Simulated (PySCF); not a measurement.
# CHN: excited-state relaxation, vibronic structure

Aim: compute the excited-state relaxation, vibronic structure of CHN (`C#N`).

Computed with PySCF 2.14.0 and routines of our own; the level stands in each step. Atoms count from 0.

**What is known from experiment.**

In solid argon at 5 K, infrared absorption places the bend of HCN at 720.9 ± 0.2 cm⁻¹, the C–N stretch of the isolated molecule at 2093.1 cm⁻¹ and the C–H stretch at 3305.5 ± 0.2 cm⁻¹ [3]. Gaseous HCN formed by 193 nm photolysis of methyl cyanoformate emits near 700 cm⁻¹ (bend), 1410 cm⁻¹ (bend overtone) and 3310 cm⁻¹ (C–H stretch), bands that emerge only after spectral reconstruction [1]. The two C–H positions agree within the 12 cm⁻¹ resolution of the emission spectra. The difference in the bend is no measure of the matrix shift, as the emission band lies at the edge of the detected range and the gas-phase fundamental is roughly 710 cm⁻¹. A harmonic calculation should place the C–H stretch roughly 130 cm⁻¹ above the observed fundamental. In circumstellar gas around V4334 Sgr, low-resolution absorption features at 14.03 and 14.14 µm are assigned to the 2ν₂–ν₂ hot band of H¹²CN and the Q branch of H¹³CN [2].

For HCN in a large excess of solid NH₃, isothermal infrared kinetics between 60 and 105 K give an Arrhenius activation energy of 2.7 ± 0.4 kJ/mol for the formation of NH₄⁺CN⁻, with a prefactor of only 0.016 s⁻¹ [4]. So small a prefactor suggests an effective energy for the ice, not the barrier of an elementary gas-phase step.

Sources

[1] "Predissociation of methyl cyanoformate: The HCN and HNC channels" (2016, arXiv:1606.06230)
[2] "The infrared view of dust and molecules around V4334 Sgr (Sakurai's Object): a 20-year retrospective" (2020, arXiv:2002.00907)
[3] "Cyanides, Isocyanides, and Hydrides of Zn, Cd and Hg from Metal Atom and HCN Reactions: Matrix Infrared Spectra and Electronic Structure Calculations" (2021, doi:10.1002/cphc.202100011)
[4] "The thermal reactivity of HCN and NH3 in interstellar ice analogues" (2012, arXiv:1210.7066)

This is context; the session makes no direct comparison.

### 1 The system as given

3 atoms, charge 0, multiplicity 1; geometry from: GFN2-xTB.

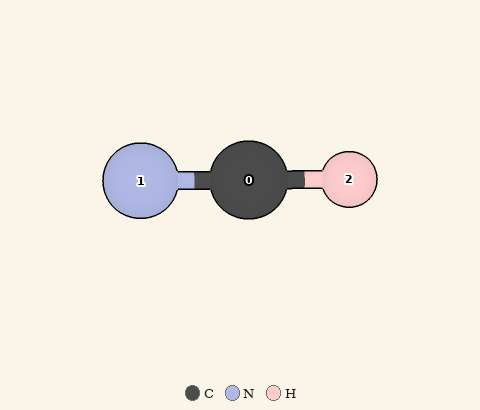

The starting geometry (carbon dark grey, nitrogen light blue, hydrogen pink).

### 2 Optimising the geometry at CAM-B3LYP/def2-TZVP

The job: settings as JSON, then the geometry in Å.

```
{"job": {"xc": "CAM-B3LYP", "basis": "def2-TZVP", "grid": 1, "kind": "geom"}, "charge": 0, "multiplicity": 1}
C     -0.022598    -0.001552    -0.003894
N      1.114763     0.020146    -0.010855
H     -1.080684    -0.021132     0.002196
```

Run with:

```bash
$ OMP_NUM_THREADS=1 python excited_run.py task.json out
```

The driver reads the jobs from task.json and runs them one after another.

What it wrote:

```text
step   0  E = -93.41631594  max force = 0.008073
step   1  E = -93.41639247  max force = 0.001252
step   2  E = -93.41639304  max force = 0.000035
optimisation converged
```

It took 1.9 s on 1 thread of Arm Neoverse V1, shared host; peak memory 0.27 GiB.

The steps of the relaxation:

| step | energy from step 0 (eV) | largest force component (eV/Å) |
| --- | --- | --- |
| 0 | 0.0000 | 0.4151 |
| 1 | -0.0021 | 0.0644 |
| 2 | -0.0021 | 0.0018 |

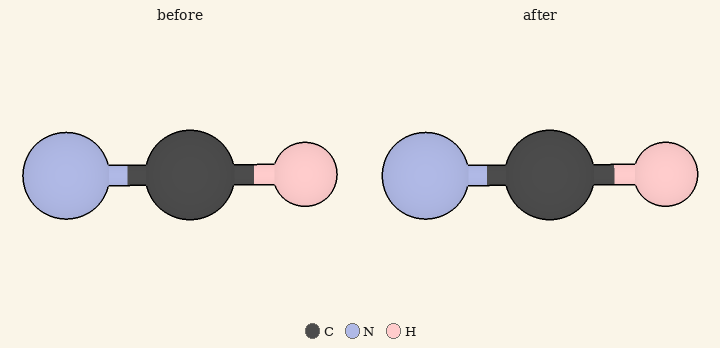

The geometry before (left) and after (right).

Close pairs (by a distance rule), those that changed most:

| bond | before (Å) | after (Å) | change (Å) |
| --- | --- | --- | --- |
| C0–H2 | 1.058 | 1.067 | +0.008 |
| C0–N1 | 1.138 | 1.141 | +0.003 |

The final coordinates are the input of the step that follows.

| at the end point | value |
| --- | --- |
| point group (found at 0.08 Å tolerance) | Cinfv |
| rotational constants (GHz, main isotopes) | 45.318, 45.318 |
| dipole moment (D) | 3.08 |

### 3 Excited-state relaxation: TDA CAM-B3LYP/def2-TZVP

The job: settings as JSON, then the geometry in Å.

```
{"job": {"kind": "xopt", "state": "S1", "method": "TDA", "freq": true, "xc": "CAM-B3LYP", "basis": "def2-TZVP", "grid": 1}, "charge": 0, "multiplicity": 1}
C     -0.023424    -0.001848    -0.003734
N      1.117134     0.019892    -0.010668
H     -1.089978    -0.022108     0.002717
```

Method: TDA CAM-B3LYP/def2-TZVP excited-state geometry optimisation, gas phase.

What it wrote:

```text
final grid: 12776 points
cycle   1  E = -93.3716602379  dE =  1.237e-01  |g| = 4.113e-01  |ddm| = 1.453e+00
cycle   2  E = -93.2920238305  dE =  7.964e-02  |g| = 7.684e-01  |ddm| = 5.930e-01
cycle   3  E = -93.4161347072  dE = -1.241e-01  |g| = 3.184e-02  |ddm| = 3.693e-01
cycle   4  E = -93.4163646994  dE = -2.300e-04  |g| = 1.106e-02  |ddm| = 3.356e-02
cycle   5  E = -93.4163920514  dE = -2.735e-05  |g| = 1.654e-03  |ddm| = 8.082e-03
cycle   6  E = -93.4163929974  dE = -9.460e-07  |g| = 3.625e-04  |ddm| = 2.441e-03
cycle   7  E = -93.4163930376  dE = -4.017e-08  |g| = 2.696e-05  |ddm| = 5.796e-04
cycle   8  E = -93.4163930378  dE = -2.213e-10  |g| = 3.277e-06  |ddm| = 5.194e-05
converged SCF energy = -93.4163930378

vertical S1 at the ground-state geometry: 7.9198 eV
step    E(state)/Eh    max force   excitation/eV  root
  0     -93.13241204   0.269540     7.7159      1
  1     -93.16215651   0.046288     6.1829      1
  2     -93.16373720   0.018801     5.9229      1
  3     -93.16986187   0.048512     5.0755      1
  4     -93.18270995   0.027517     4.9417      1
  5     -93.16492588   0.100706     4.8051      1
  6     -93.18967278   0.011621     4.3868      1
  7     -93.19021904   0.003184     4.3999      1
  8     -93.19030442   0.000915     4.4193      1
  9     -93.19030580   0.000591     4.4261      1
 10     -93.19030679   0.000113     4.4326      1
optimisation converged
vertical emission 4.4326 eV, adiabatic 6.1521 eV, Stokes shift 3.4871 eV, reorganisation 1.7676 (excited) and 1.7195 eV (ground)
zero-point change -0.1209 eV, 0-0 energy 6.0313 eV
frequencies of the excited state (cm-1): 985 1590 2757
```

Wall time 35 s (1 thread of Arm Neoverse V1, shared host); peak memory 0.3 GiB.

In short:

| quantity | value |
| --- | --- |
| vertical absorption, S1 | 7.92 eV |
| adiabatic energy, S1 | 6.15 eV |
| vertical emission, S1 | 4.43 eV |
| Stokes shift, S1 | 3.49 eV |
| geometry moved (RMSD), S1 | 0.460 Å |

Bonds of the start that changed most:

| bond | start (Å) | end (Å) |
| --- | --- | --- |
| C0–N1 | 1.141 | 1.288 |
| C0–H2 | 1.067 | 1.117 |

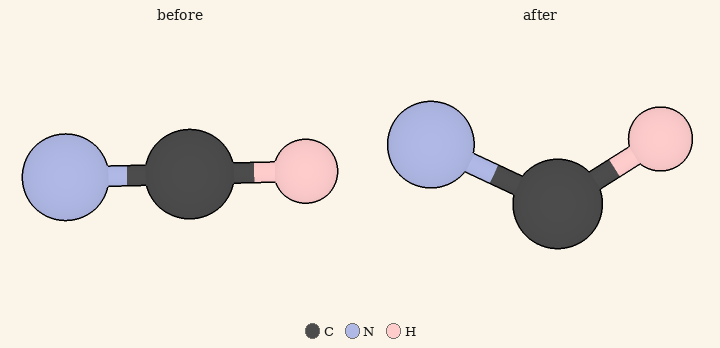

Before and after.

### 4 Excited-state relaxation: UKS CAM-B3LYP/def2-TZVP

The job: settings as JSON, then the geometry in Å.

```
{"job": {"kind": "xopt", "state": "T1", "method": "UKS", "freq": true, "xc": "CAM-B3LYP", "basis": "def2-TZVP", "grid": 1}, "charge": 0, "multiplicity": 1}
C     -0.023424    -0.001848    -0.003734
N      1.117134     0.019892    -0.010668
H     -1.089978    -0.022108     0.002717
```

Method: UKS CAM-B3LYP/def2-TZVP excited-state geometry optimisation, gas phase.

What it wrote:

```text
final grid: 12776 points
cycle   1  E = -93.3716602379  dE =  1.237e-01  |g| = 4.113e-01  |ddm| = 1.453e+00
cycle   2  E = -93.2920238305  dE =  7.964e-02  |g| = 7.684e-01  |ddm| = 5.930e-01
cycle   3  E = -93.4161347072  dE = -1.241e-01  |g| = 3.184e-02  |ddm| = 3.693e-01
cycle   4  E = -93.4163646994  dE = -2.300e-04  |g| = 1.106e-02  |ddm| = 3.356e-02
cycle   5  E = -93.4163920514  dE = -2.735e-05  |g| = 1.654e-03  |ddm| = 8.082e-03
cycle   6  E = -93.4163929974  dE = -9.460e-07  |g| = 3.625e-04  |ddm| = 2.441e-03
cycle   7  E = -93.4163930376  dE = -4.017e-08  |g| = 2.696e-05  |ddm| = 5.796e-04
cycle   8  E = -93.4163930378  dE = -2.213e-10  |g| = 3.277e-06  |ddm| = 5.194e-05
converged SCF energy = -93.4163930378

vertical T1 at the ground-state geometry: 6.7629 eV
step    E(state)/Eh    max force   <S^2>
  0     -93.17531588   0.281558    2.0058
  1     -93.20973831   0.042465    2.0057
  2     -93.21965524   0.043955    2.0045
  3     -93.23639323   0.029070    2.0034
  4     -93.22690013   0.039290    2.0041
  5     -93.24306517   0.010630    2.0036
  6     -93.24340809   0.003394    2.0035
  7     -93.24344788   0.000675    2.0035
  8     -93.24344827   0.000221    2.0035
optimisation converged
vertical emission 3.1167 eV, adiabatic 4.7061 eV, Stokes shift 3.6463 eV, reorganisation 2.0569 (excited) and 1.5894 eV (ground)
zero-point change -0.1035 eV, 0-0 energy 4.6025 eV
frequencies of the excited state (cm-1): 1035 1685 2893
```

It took 29 s on 1 thread of Arm Neoverse V1, shared host; peak memory 0.31 GiB.

In short:

| quantity | value |
| --- | --- |
| vertical gap at the ground-state geometry, T1 | 6.76 eV |
| adiabatic energy, T1 | 4.71 eV |
| vertical gap at the relaxed geometry, T1 | 3.12 eV |
| difference of the two gaps, T1 | 3.65 eV |
| geometry moved (RMSD), T1 | 0.468 Å |

Bonds of the start that changed most:

| bond | start (Å) | end (Å) |
| --- | --- | --- |
| C0–N1 | 1.141 | 1.274 |
| C0–H2 | 1.067 | 1.107 |

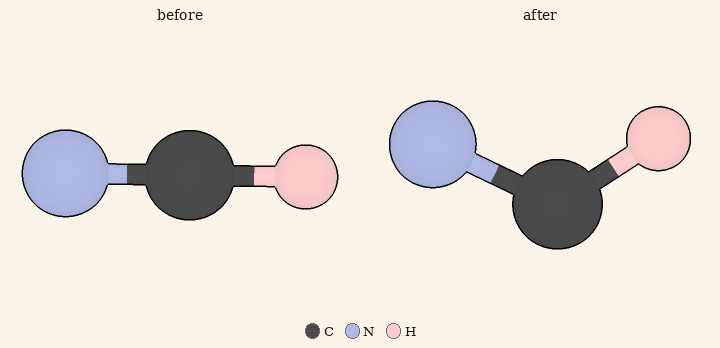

Before and after.

### 5 Excited-state relaxation: TDA CAM-B3LYP/def2-TZVP

The job: settings as JSON, then the geometry in Å.

```
{"job": {"kind": "xopt", "state": "T1", "method": "TDA", "xc": "CAM-B3LYP", "basis": "def2-TZVP", "grid": 1}, "charge": 0, "multiplicity": 1}
C     -0.023424    -0.001848    -0.003734
N      1.117134     0.019892    -0.010668
H     -1.089978    -0.022108     0.002717
```

Method: TDA CAM-B3LYP/def2-TZVP excited-state geometry optimisation, gas phase.

What it wrote:

```text
final grid: 12776 points
cycle   1  E = -93.3716602379  dE =  1.237e-01  |g| = 4.113e-01  |ddm| = 1.453e+00
cycle   2  E = -93.2920238305  dE =  7.964e-02  |g| = 7.684e-01  |ddm| = 5.930e-01
cycle   3  E = -93.4161347072  dE = -1.241e-01  |g| = 3.184e-02  |ddm| = 3.693e-01
cycle   4  E = -93.4163646994  dE = -2.300e-04  |g| = 1.106e-02  |ddm| = 3.356e-02
cycle   5  E = -93.4163920514  dE = -2.735e-05  |g| = 1.654e-03  |ddm| = 8.082e-03
cycle   6  E = -93.4163929974  dE = -9.460e-07  |g| = 3.625e-04  |ddm| = 2.441e-03
cycle   7  E = -93.4163930376  dE = -4.017e-08  |g| = 2.696e-05  |ddm| = 5.796e-04
cycle   8  E = -93.4163930378  dE = -2.213e-10  |g| = 3.277e-06  |ddm| = 5.194e-05
converged SCF energy = -93.4163930378

vertical T1 at the ground-state geometry: 6.4416 eV
step    E(state)/Eh    max force   excitation/eV  root
  0     -93.18698753   0.279472     6.2309      1
  1     -93.21808675   0.049950     4.6527      1
  2     -93.21976067   0.020350     4.3774      1
  3     -93.22186044   0.015667     3.9676      1
  4     -93.20790746   0.131533     1.4348      1
  5     -93.22681281   0.100251     2.4528      1
  6     -93.22766006   0.092247     2.6323      1
  7     -93.22927597   0.072935     2.9841      1
  8     -93.23114059   0.053316     3.2519      1
  9     -93.23578165   0.026950     3.5742      1
 10     -93.24243660   0.036537     3.5778      1
 11     -93.24406944   0.010951     3.2352      1
 12     -93.24416872   0.001931     3.1508      1
 13     -93.24417962   0.000181     3.1521      1
optimisation converged
vertical emission 3.1521 eV, adiabatic 4.6862 eV, Stokes shift 3.2895 eV, reorganisation 1.7554 (excited) and 1.5341 eV (ground)
```

Run time: 14 s. Hardware: 1 thread of Arm Neoverse V1, shared host; peak memory 0.31 GiB.

Key values:

| quantity | value |
| --- | --- |
| vertical gap at the ground-state geometry, T1 | 6.44 eV |
| adiabatic energy, T1 | 4.69 eV |
| vertical gap at the relaxed geometry, T1 | 3.15 eV |
| difference of the two gaps, T1 | 3.29 eV |
| geometry moved (RMSD), T1 | 0.452 Å |

Bonds of the start that changed most:

| bond | start (Å) | end (Å) |
| --- | --- | --- |
| C0–N1 | 1.141 | 1.273 |
| C0–H2 | 1.067 | 1.106 |

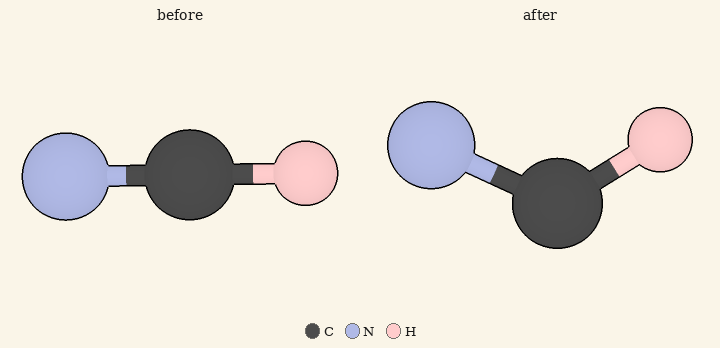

Before and after.

### 6 Vibronic structure: TDA CAM-B3LYP/def2-TZVP

The job: settings as JSON, then the geometry in Å.

```
{"job": {"kind": "vib", "tda": true, "freq": true, "xc": "CAM-B3LYP", "basis": "def2-TZVP", "grid": 1}, "charge": 0, "multiplicity": 1}
C     -0.023424    -0.001848    -0.003734
N      1.117134     0.019892    -0.010668
H     -1.089978    -0.022108     0.002717
```

With the program's defaults for keys left out, this is: TDA CAM-B3LYP/def2-TZVP vertical-gradient vibronic structure (displaced harmonic oscillators, Condon), gas phase.

What it wrote:

```text
final grid: 12776 points
cycle   1  E = -93.3716602379  dE =  1.237e-01  |g| = 4.113e-01  |ddm| = 1.453e+00
cycle   2  E = -93.2920238305  dE =  7.964e-02  |g| = 7.684e-01  |ddm| = 5.930e-01
cycle   3  E = -93.4161347072  dE = -1.241e-01  |g| = 3.184e-02  |ddm| = 3.693e-01
cycle   4  E = -93.4163646994  dE = -2.300e-04  |g| = 1.106e-02  |ddm| = 3.356e-02
cycle   5  E = -93.4163920514  dE = -2.735e-05  |g| = 1.654e-03  |ddm| = 8.082e-03
cycle   6  E = -93.4163929974  dE = -9.460e-07  |g| = 3.625e-04  |ddm| = 2.441e-03
cycle   7  E = -93.4163930376  dE = -4.017e-08  |g| = 2.696e-05  |ddm| = 5.796e-04
cycle   8  E = -93.4163930378  dE = -2.213e-10  |g| = 3.277e-06  |ddm| = 5.194e-05
converged SCF energy = -93.4163930378

Singlet excitations (eV, f): 7.920 (0.0000)  8.261 (0.0000)  8.261 (0.0000)  9.549 (0.0263)  9.549 (0.0263)  10.529 (0.0111)

State S1  7.9198 eV  f = 0.00000  H-1->L 0.40, H->L+1 0.40, H->L 0.09
  relaxed dipole 2.269 D, largest gradient of the excitation energy 0.3091 Eh/bohr
  mode    cm-1        S   lambda/meV  Raman
    3   2248.7    3.1152     868.5   1.000
    4   3463.1    0.1692      72.6   0.129
  reorganisation energy 0.9412 eV, total S 3.284, 0-0 6.9786 eV
  absorption maximum 7.816 eV, width 1.126 eV

State S4  9.5494 eV  f = 0.02626  H-2->L 0.97
  relaxed dipole 0.817 D, largest gradient of the excitation energy 0.1512 Eh/bohr
  mode    cm-1        S   lambda/meV  Raman
    3   2248.7    0.7767     216.5   1.000
    4   3463.1    0.0339      14.5   0.103
  reorganisation energy 0.2311 eV, total S 0.811, 0-0 9.3183 eV
  absorption maximum 9.318 eV, width 0.312 eV

State S5  9.5494 eV  f = 0.02626  H-2->L+1 0.97
  relaxed dipole 0.817 D, largest gradient of the excitation energy 0.1512 Eh/bohr
  mode    cm-1        S   lambda/meV  Raman
    3   2248.7    0.7767     216.5   1.000
    4   3463.1    0.0339      14.5   0.103
  reorganisation energy 0.2311 eV, total S 0.811, 0-0 9.3183 eV
  absorption maximum 9.318 eV, width 0.312 eV

State T1  6.4416 eV  f = 0.00000  H->L 0.39, H-1->L+1 0.39, H-1->L 0.09
  relaxed dipole 2.348 D, largest gradient of the excitation energy 0.3199 Eh/bohr
  mode    cm-1        S   lambda/meV  Raman
    3   2248.7    3.3472     933.2   1.000
    4   3463.1    0.1790      76.8   0.127
  reorganisation energy 1.0100 eV, total S 3.526, 0-0 5.4315 eV
  absorption maximum 6.269 eV, width 0.861 eV
```

Run time: 1.5 s. Hardware: 1 thread of Arm Neoverse V1, shared host; peak memory 0.31 GiB.

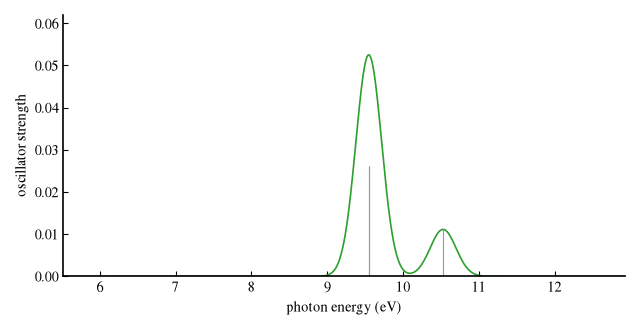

Absorption lines of the singlets. Lines are broadened to a width of 0.40 eV (Gaussian).

### 7 Outcome

```
                                                                                                    quantity                     value
                                                                                                 point group                     Cinfv
                                                                        rotational constants (main isotopes)          45.32, 45.32 GHz
                                                   vertical absorption, S1 (step 3, TDA CAM-B3LYP/def2-TZVP)                   7.92 eV
                                                      adiabatic energy, S1 (step 3, TDA CAM-B3LYP/def2-TZVP)                   6.15 eV
                                                     vertical emission, S1 (step 3, TDA CAM-B3LYP/def2-TZVP)                   4.43 eV
                                                          Stokes shift, S1 (step 3, TDA CAM-B3LYP/def2-TZVP)                   3.49 eV
                             vertical gap at the ground-state geometry, T1 (step 4, UKS CAM-B3LYP/def2-TZVP)                   6.76 eV
                                                      adiabatic energy, T1 (step 4, UKS CAM-B3LYP/def2-TZVP)                   4.71 eV
                                  vertical gap at the relaxed geometry, T1 (step 4, UKS CAM-B3LYP/def2-TZVP)                   3.12 eV
                                            difference of the two gaps, T1 (step 4, UKS CAM-B3LYP/def2-TZVP)                   3.65 eV
                             vertical gap at the ground-state geometry, T1 (step 5, TDA CAM-B3LYP/def2-TZVP)                   6.44 eV
                                                      adiabatic energy, T1 (step 5, TDA CAM-B3LYP/def2-TZVP)                   4.69 eV
                                  vertical gap at the relaxed geometry, T1 (step 5, TDA CAM-B3LYP/def2-TZVP)                   3.15 eV
                                            difference of the two gaps, T1 (step 5, TDA CAM-B3LYP/def2-TZVP)                   3.29 eV
S1: vertical, reorganisation, 0-0, total S (step 6, TDA CAM-B3LYP/def2-TZVP, modes from CAM-B3LYP/def2-TZVP)  7.92, 0.94, 6.98 eV; 3.3
S4: vertical, reorganisation, 0-0, total S (step 6, TDA CAM-B3LYP/def2-TZVP, modes from CAM-B3LYP/def2-TZVP)  9.55, 0.23, 9.32 eV; 0.8
S5: vertical, reorganisation, 0-0, total S (step 6, TDA CAM-B3LYP/def2-TZVP, modes from CAM-B3LYP/def2-TZVP)  9.55, 0.23, 9.32 eV; 0.8
```

Over 2 steps the energy fell by 0.002 eV; of the close pairs, C0–H2 changed most, 1.058 to 1.067 Å. In steps 3, 4, 5 the harmonic model is doubtful. In step 3 (excited-state relaxation), among the bonds C0–N1 changes most, from 1.141 to 1.288 Å. The atoms move far more than that, so angles or torsions carry the main change. In step 4 (excited-state relaxation), among the bonds C0–N1 changes most, from 1.141 to 1.274 Å. Where no frequencies were run, the relaxed excited state may be a saddle. In step 5 (excited-state relaxation), among the bonds C0–N1 changes most, from 1.141 to 1.273 Å. Some states lie very close; unless symmetry makes them partners, their order is unsure. The vibronic model keeps the ground-state modes and shifts them along the gradient alone, so it can miss much of the relaxation that a full optimisation finds. ΔSCF (UKS) and response values aren't on one footing and may follow different states, so their differences aren't method errors alone, and singlets and triplets from the two don't rank.
